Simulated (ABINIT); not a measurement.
# A GW chain in ABINIT: PbS (Galena), part 2 of 2

How does a plane-wave GW calculation on PbS (Galena) run from the first input to the gap?

ABINIT 10.8.3; PBE and many-body steps on it, plane waves. Known limits of the many-body steps: not at the basis limit; model gap, bands may invert with spin-orbit coupling; mesh may overstate the screening; no spin-orbit coupling; coarse k mesh.

So far. Step 2 (Ground state): The gap is direct, at (0.500, 0.000, 0.000). Step 3 (Bands along the symmetry lines): The gap is 0.362 eV, as in the run before at this level.

The database entry behind the starting cell differs from later determinations by our own check (about 0.1 % short), so it need not match the best structure at ambient conditions.

## Step 4: Empty states on the mesh, 4×4×4 mesh, 106 bands

Level of this step: DFT, PBE, plane waves, norm-conserving pseudopotentials (ABINIT).

The sums over transitions need many empty states on a uniform mesh; this step solves for them.

run.abi

```
acell 3*1.0 Angstrom
rprim 
  0.000000000000 2.965750000000 2.965750000000
  2.965750000000 -0.000000000000 2.965750000000
  2.965750000000 2.965750000000 0.000000000000
ntypat 2
znucl 82 16
natom 2
typat 1 2
xred 
  0.000000000000 0.000000000000 0.000000000000
  0.500000000000 0.500000000000 0.500000000000
pp_dirpath "pseudos"
pseudos "Pb.upf, S.upf"
ecut 32
ngkpt 4 4 4
nshiftk 1
shiftk 0 0 0
kptopt 1
chksymbreak 0
irdden 1
istwfk *1
nband 106
prtvol 0
optdriver 6
gwr_task "HDIAGO"
paral_kgb 0
occopt 1
indata_prefix "in"
outdata_prefix "out"
tmpdata_prefix "tmp"
```

Run with:

```bash
$ OMP_NUM_THREADS=1 mpirun -n 4 abinit run.abi > log
```

Numbers of over 12 decimals in the logs are rounded to 6 here.

What it wrote:

```text
[banner, memory and clock lines left out]
.Version 10.8.3 of ABINIT. v10.8.2 released Aug 2026.

 Symmetries : space group Fm -3 m (#225); Bravais cF (face-center cubic)
[... echo of the input left out ...]
== DATASET  1 ==================================================================
-   mpi_nproc: 4, omp_nthreads: 1 (-1 if OMP is not activated)

--- !DatasetInfo
iteration_state: {dtset: 1, }
dimensions: {natom: 2, nkpt: 8, mband: 106, nsppol: 1, nspinor: 1, nspden: 1, mpw: 3071, }
cutoff_energies: {ecut:  32.0, pawecutdg:  -1.0, }
electrons: {nelect:   2.80000000E+01, charge:   0.00000000E+00, occopt:   1.00000000E+00, tsmear:   1.00000000E-02, }

.Using double precision arithmetic; gwpc =  8

- Reading GS density from: in_DEN

--- Pseudopotential description ------------------------------------------------
- Pb Generated using ONCVPSP code by D. R. Hamann
- 82.00000  22.00000  220131                  znucl, zion, pspdat
12 -101130 3 -1 1692                          pspcod,pspxc,lmax,lloc,mmax
     nproj     2     2     2     1
  pspatm : epsatm=   27.21822286
         --- l  ekb(1:nproj) -->
             0   15.655587    1.914583
             1    7.187683    1.168328
             2    3.424574    0.432546
             3    9.337611
 pspatm: atomic psp has been read  and splines computed

- S Generated using ONCVPSP code by D. R. Hamann
- 16.00000   6.00000  220131                  znucl, zion, pspdat
12 -101130 2 -1 1148                          pspcod,pspxc,lmax,lloc,mmax
     nproj     2     2     2     0
  pspatm : epsatm=    9.04179067
         --- l  ekb(1:nproj) -->
             0    6.774234    0.542270
             1    3.022426    0.737017
             2   -5.033160   -1.531047
 pspatm: atomic psp has been read  and splines computed

   1.01528038E+03                                ecore*ucvol(ha*bohr**3)

 Total charge density [el/Bohr^3]
)     Maximum=    2.2509E+00  at reduced coord.    0.0667    0.9111    0.9778
)     Minimum=    2.8486E-03  at reduced coord.    0.2444    0.2444    0.2444
   Integrated=    2.8000E+01

 === KS gaps after direct diagonalization ===
 Direct band gap semiconductor
 Fundamental gap:     0.362 (eV)
   VBM:     7.111 (eV) at k: [ 5.0000E-01,  0.0000E+00,  0.0000E+00]
   CBM:     7.473 (eV) at k: [ 5.0000E-01,  0.0000E+00,  0.0000E+00]
 Direct gap:         0.362 (eV) at k: [ 5.0000E-01,  0.0000E+00,  0.0000E+00]

== END DATASET(S) ==============================================================

 -outvars: echo values of variables after computation  --------
           etotal      0.0000000000E+00
            nband         106
             nkpt           8
          spgroup         225
 [... the other variables as echoed above ...]

 Calculation completed.
```

Elapsed: 53 s, on 4 MPI ranks of Arm Neoverse V1, shared host; peak memory 2.2 GiB; 3.5 min of CPU time.

Numbers from this step:

```
gap                                                           : 0.3621 eV
k of the valence top                                          : 0.5, 0, 0
k of the conduction bottom                                    : 0.5, 0, 0
least direct gap                                              : 0.3621 eV
k points computed                                             : 8
lowest point of the top converged band, above the valence top : 68.8467 eV
```

On this mesh the gap is 0.362 eV.

## Step 5: Screening, 4×4×4 mesh, 98 bands, screening to 136.1 eV

The RPA dielectric matrix is built and inverted for each q.

This step: RPA screening on PBE, plane waves, norm-conserving pseudopotentials.

run.abi: that of step 4 with these lines changed.

```diff
@@ -20,10 +20,11 @@
 chksymbreak 0
-irdden 1
 istwfk *1
-nband 106
-prtvol 0
-optdriver 6
-gwr_task "HDIAGO"
-paral_kgb 0
 occopt 1
+irdwfk 1
+optdriver 3
+nband 98
+ecuteps 5
+inclvkb 2
+awtr 1
+symchi 1
 indata_prefix "in"
```

What it wrote:

```text
.Version 10.8.3 of ABINIT. v10.8.2 released Aug 2026.

 Symmetries : space group Fm -3 m (#225); Bravais cF (face-center cubic)
[... echo of the input left out ...]
== DATASET  1 ==================================================================
-   mpi_nproc: 4, omp_nthreads: 1 (-1 if OMP is not activated)

--- !DatasetInfo
iteration_state: {dtset: 1, }
dimensions: {natom: 2, nkpt: 8, mband: 98, nsppol: 1, nspinor: 1, nspden: 1, mpw: 3071, }
cutoff_energies: {ecut:  32.0, pawecutdg:  -1.0, }
electrons: {nelect:   2.80000000E+01, charge:   0.00000000E+00, occopt:   1.00000000E+00, tsmear:   1.00000000E-02, }

 SCREENING: Calculation of the susceptibility and dielectric matrices

 Based on a program developped by R.W. Godby, V. Olevano, G. Onida, and L. Reining.
 Incorporated in ABINIT by V. Olevano, G.-M. Rignanese, and M. Torrent.
.Using double precision arithmetic ; gwpc =  8

[... cell and pseudopotentials left out ...]
--------------------------------------------------------------------------------

 ==== K-mesh for the wavefunctions ====
 Number of points in the irreducible wedge :     8
[... list of points left out ...]
 Together with 48 symmetry operations and time-reversal symmetry
 yields    64 points in the full Brillouin Zone.

 ==== Q-mesh for the screening function ====
 Number of points in the irreducible wedge :     8
[... list of points left out ...]
 Together with 48 symmetry operations and time-reversal symmetry
 yields    64 points in the full Brillouin Zone.

 setmesh: FFT mesh size selected  =    27x   27x   27
          total number of points  =        19683

 vcoul_init : cutoff-mode = AUXILIARY_FUNCTION
 q-points for optical limit:   1
     1)      0.000010    0.000020    0.000030

- screening: taking advantage of time-reversal symmetry
- Maximum band index for partially occupied states nbvw = 14
- Remaining bands to be divided among processors   nbcw = 84
- Number of bands treated by each node ~21

 Number of electrons calculated from density =   28.0000; Expected =   28.0000
 average of density, n =  0.079529
 r_s =    1.4425
 omega_plasma =   27.2032 [eV]

 calculating chi0 at frequencies [eV] :
  1    0.000000E+00    0.000000E+00
  2    0.000000E+00    2.720317E+01

--------------------------------------------------------------------------------
  q-point number  1        q = ( 0.000000, 0.000000, 0.000000) [r.l.u.]
--------------------------------------------------------------------------------
[... chi0 elements left out ...]
 For q-point:  0.000010 0.000020 0.000030
  dielectric constant =  71.1883
  dielectric constant without local fields =  77.8826

  Average fulfillment of the sum rule on Im[epsilon] for q-point    1 :     69.12  [%]
[... wings left out ...]
  q-point number  2        q = ( 0.250000, 0.000000, 0.000000) [r.l.u.]
--------------------------------------------------------------------------------
[... chi0 elements left out ...]
  Average fulfillment of the sum rule on Im[epsilon] for q-point    2 :     83.54  [%]

 [... 6 further q-points ...]
```

Wall time 26 s (4 MPI ranks); peak memory 0.75 GiB.

This step gave:

* ε∞ with local fields, on this mesh, along the program's q direction: 71.19
* the same without local fields: 77.88
* plasma frequency: 27.20 eV
* plane waves in the screening matrix: 169

Local fields lower ε∞ by 9 %. On a Γ-centred mesh this coarse the value itself is usually too large, while a short band sum pulls it down.

## Step 6: Self-energy, 4×4×4 mesh, 98 bands, screening to 136.1 eV

The self-energy is evaluated for the states that the input lists, and the levels follow from it, in one-shot runs by the linearised quasiparticle equation.

This step: G0W0 on PBE, plane waves, norm-conserving pseudopotentials.

run.abi: that of step 5 with these lines changed.

```diff
@@ -23,8 +23,17 @@
 irdwfk 1
-optdriver 3
+optdriver 4
 nband 98
+gwcalctyp 0
+ecutsigx 32
+symsigma 1
+nkptgw 2
+kptgw 
+  0.5000000000 0.0000000000 0.0000000000
+  0.0000000000 0.0000000000 0.0000000000
+bdgw 
+  12 17
+  12 17
 ecuteps 5
-inclvkb 2
-awtr 1
-symchi 1
+irdscr 1
+ppmodel 1
 indata_prefix "in"
```

What it wrote:

```text
.Version 10.8.3 of ABINIT. v10.8.2 released Aug 2026.

 Symmetries : space group Fm -3 m (#225); Bravais cF (face-center cubic)
[... echo of the input left out ...]
== DATASET  1 ==================================================================
-   mpi_nproc: 4, omp_nthreads: 1 (-1 if OMP is not activated)

--- !DatasetInfo
iteration_state: {dtset: 1, }
dimensions: {natom: 2, nkpt: 8, mband: 98, nsppol: 1, nspinor: 1, nspden: 1, mpw: 3071, }
cutoff_energies: {ecut:  32.0, pawecutdg:  -1.0, }
electrons: {nelect:   2.80000000E+01, charge:   0.00000000E+00, occopt:   1.00000000E+00, tsmear:   1.00000000E-02, }

 SIGMA: Calculation of the GW corrections

 Based on a program developped by R.W. Godby, V. Olevano, G. Onida, and L. Reining.
 Incorporated in ABINIT by V. Olevano, G.-M. Rignanese, and M. Torrent.
.Using double precision arithmetic ; gwpc =  8

[... cell and pseudopotentials left out ...]
--------------------------------------------------------------------------------

 ==== K-mesh for the wavefunctions ====
 Number of points in the irreducible wedge :     8
[... list of points left out ...]
 Together with 48 symmetry operations and time-reversal symmetry
 yields    64 points in the full Brillouin Zone.

 ==== Q-mesh for screening function ====
 Number of points in the irreducible wedge :     8
[... list of points left out ...]
 Together with 48 symmetry operations and time-reversal symmetry
 yields    64 points in the full Brillouin Zone.

 vcoul_init : cutoff-mode = AUXILIARY_FUNCTION
 q-points for optical limit:   1
     1)      0.000010    0.000020    0.000030
 setmesh: FFT mesh size selected  =    45x   45x   45
          total number of points  =        91125

 Number of electrons calculated from density =   28.0000; Expected =   28.0000
 average of density, n =  0.079529
 r_s =    1.4425
 omega_plasma =   27.2032 [eV]

 === KS Band Gaps ===
  >>>> For spin  1
   Minimum direct gap =   0.3621 [eV], located at k-point      :   0.5000  0.0000  0.0000
   Fundamental gap    =   0.3621 [eV], Top of valence bands at :   0.5000  0.0000  0.0000
                                       Bottom of conduction at :   0.5000  0.0000  0.0000
 SIGMA fundamental parameters:
 PLASMON POLE MODEL  1
 number of plane-waves for SigmaX                 3071
 number of plane-waves for SigmaC and W            169
 number of plane-waves for wavefunctions          3071
 number of bands                                    98
 number of independent spin polarizations            1
 number of spinorial components                      1
 number of k-points in IBZ                           8
 number of q-points in IBZ                           8
 number of symmetry operations                      48
 number of k-points in BZ                           64
 number of q-points in BZ                           64
 number of frequencies for dSigma/dE                 9
 frequency step for dSigma/dE [eV]                0.25
 number of omega for Sigma on real axis              0
 max omega for Sigma on real axis  [eV]           0.00
 zcut for avoiding poles [eV]                     0.10

 EPSILON^-1 parameters (SCR file):
 dimension of the eps^-1 matrix on file            169
 dimension of the eps^-1 matrix used               169
 number of plane-waves for wavefunctions          3071
 number of bands                                    98
 number of q-points in IBZ                           8
 number of frequencies                               2
 number of real frequencies                          1
 number of imag frequencies                          1

 matrix elements of self-energy operator (all in [eV])

 Perturbative Calculation

--- !SelfEnergy_ee
iteration_state: {dtset: 1, }
kpoint     : [   0.500,    0.000,    0.000, ]
spin       : 1
KS_gap     :    0.362
QP_gap     :    0.520
Delta_QP_KS:    0.158
data: !SigmaeeData |
     Band     E0 <VxcDFT>   SigX SigC(E0)      Z dSigC/dE  Sig(E)    E-E0       E
       12   5.324 -13.032 -15.902   2.277   0.768  -0.302 -13.488  -0.456   4.869
       13   5.324 -13.032 -15.902   2.277   0.768  -0.302 -13.488  -0.456   4.869
       14   7.111 -13.948 -15.279   1.061   0.784  -0.276 -14.159  -0.212   6.899
       15   7.473  -9.983  -6.606  -3.444   0.807  -0.239 -10.037  -0.054   7.420
       16   9.069 -10.961  -7.215  -3.582   0.807  -0.239 -10.828   0.133   9.202
       17   9.069 -10.961  -7.215  -3.582   0.807  -0.239 -10.828   0.133   9.202

--- !SelfEnergy_ee
iteration_state: {dtset: 1, }
kpoint     : [   0.000,    0.000,    0.000, ]
spin       : 1
KS_gap     :    7.387
QP_gap     :    8.152
Delta_QP_KS:    0.765
data: !SigmaeeData |
     Band     E0 <VxcDFT>   SigX SigC(E0)      Z dSigC/dE  Sig(E)    E-E0       E
       12   4.934 -12.644 -15.658   2.417   0.766  -0.306 -13.101  -0.456   4.478
       13   4.934 -12.644 -15.658   2.417   0.766  -0.306 -13.101  -0.456   4.478
       14   4.934 -12.644 -15.658   2.417   0.766  -0.306 -13.101  -0.456   4.478
       15  12.321 -12.025  -7.002  -4.631   0.787  -0.270 -11.717   0.309  12.630
       16  12.321 -12.025  -7.002  -4.631   0.787  -0.270 -11.717   0.309  12.630
       17  12.321 -12.025  -7.002  -4.631   0.787  -0.270 -11.717   0.309  12.630

== END DATASET(S) ==============================================================
================================================================================

 -outvars: echo values of variables after computation  --------
           etotal      0.0000000000E+00
            nband          98
             nkpt           8
          spgroup         225
 [... the other variables as echoed above ...]

 Calculation completed.
```

Run time: 8.5 s. Hardware: 4 MPI ranks; peak memory 0.69 GiB; 34 s of CPU time.

Numbers from this step:

```
G0W0 gap on the points computed              : 0.5210 eV
starting gap on the mesh                     : 0.3621 eV
k of the valence top                         : 0.5, 0, 0
k of the conduction bottom                   : 0.5, 0, 0
Z at the valence top                         : 0.784
Z at the conduction bottom                   : 0.807
least direct G0W0 gap on the computed points : 0.5210 eV
```

The gap on the mesh goes from 0.36 eV to 0.52 eV, a correction of +0.16 eV.

Limits: finite bands, cutoff and mesh; model gap, bands may invert with spin-orbit coupling; no spin-orbit coupling; coarse k mesh. v1 is the top filled band, c1 the lowest empty one. The levels before and after the correction (eV, zero at the valence-band top of each column):

```csv
,conduction bottom,valence top
Kohn-Sham,0.36,0.00
G0W0,0.52,0.00
```

|  | level | energy (eV) |
| --- | --- | --- |
| Kohn-Sham | (0.5 0 0) v3-v2 | -1.786 |
| Kohn-Sham | (0.5 0 0) v1 | 0.000 |
| Kohn-Sham | (0.5 0 0) c1 | 0.362 |
| Kohn-Sham | (0.5 0 0) c2-c3 | 1.958 |
| G0W0 | (0.5 0 0) v3-v2 | -2.030 |
| G0W0 | (0.5 0 0) v1 | 0.000 |
| G0W0 | (0.5 0 0) c1 | 0.521 |
| G0W0 | (0.5 0 0) c2-c3 | 2.303 |

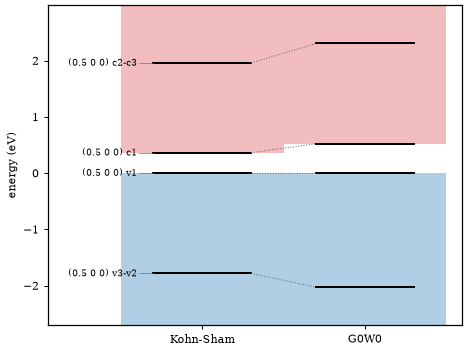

Levels before and after the correction. Shaded: valence and conduction bands.

## Step 7: Where the time went

Times are wall times on 4 MPI ranks of Arm Neoverse V1, shared host, good to a factor of about two.

| step | time | share | memory (GiB) |
| --- | --- | --- | --- |
| ground state | 13 s | 11 % | 0.32 |
| bands along the symmetry lines | 23 s | 19 % | 0.3 |
| empty states on the mesh | 53 s | 43 % | 2.2 |
| screening | 26 s | 21 % | 0.75 |
| self-energy | 8.5 s | 7 % | 0.69 |

## Step 8: Results

```
PBE gap              : 0.36 eV, direct
G0W0 gap on the mesh : 0.52 eV
GW settings          : 4×4×4 mesh, 98 bands, screening to 136.1 eV, Godby-Needs plasmon pole
known limits         : not at the basis limit; model gap, bands may invert with spin-orbit coupling; mesh may overstate the screening; no spin-orbit coupling; coarse k mesh
```

**Reading.** G0W0 moves the gap on the mesh from 0.36 eV to 0.52 eV (+0.16 eV), with Z of 0.78 and 0.81 at the edges. Local fields lower the RPA ε∞ on this mesh from 77.88 to 71.19; a Γ-centred mesh this coarse tends to raise both, most where the direct gap is narrow, while a short band sum lowers them. Only 2 of the mesh's irreducible points were corrected, so a valley elsewhere could overtake. The dearest step here is «empty states on the mesh». Bands and cutoff are finite, so the gap is not at the basis limit. The miss can reach some tenths of an eV and take either sign; the mesh is an error of its own. In the G0W0 run levels were corrected at 2 k points alone, so a gap called «on the mesh» is the least over those, and an edge elsewhere would be missed. The 4×4×4 mesh is coarse for this cell, which bears on the long-range parts of exchange and screening. Where an edge is built on 6p states of lead, bismuth or thallium, scalar-relativistic gaps usually stand too wide, by a few tenths to over one eV. With atoms this heavy and so narrow a gap, spin-orbit coupling can invert the bands. These scalar-relativistic gaps are then model values, not to be set against experiment, and a spin-orbit change taken from DFT can't simply be added. The RPA ε∞ on this mesh reaches over 25; with a narrow direct gap a coarse mesh can overstate it, and the correction is then too small.

[Paths, hosts, dates, memory and timing lines, banners, echoed tables and standing remarks are left out of the program output.]

[Logs are printed without paths, hosts, clocks, repeated set-up lines and the standing remarks that a program may print on its own settings, such as how far it seeks lower states.]

[Runs of the session that timed out or met a known fault of the program may be left out.]

[Hosts, paths, dates, database ids (printed as entryN), source tags and the programs' standing remarks are cut or masked in the printed files.]

[G0W0 gaps are taken among the corrected bands and points alone; a level outside them can change the order at an edge.]

[Where the unnamed code stands beside ABINIT at settings called matched, ABINIT's density can come from a denser mesh and the files from another edition; pairs whose starting gaps differed by over 0.03 eV were left out, so agreement reads better than it is.]
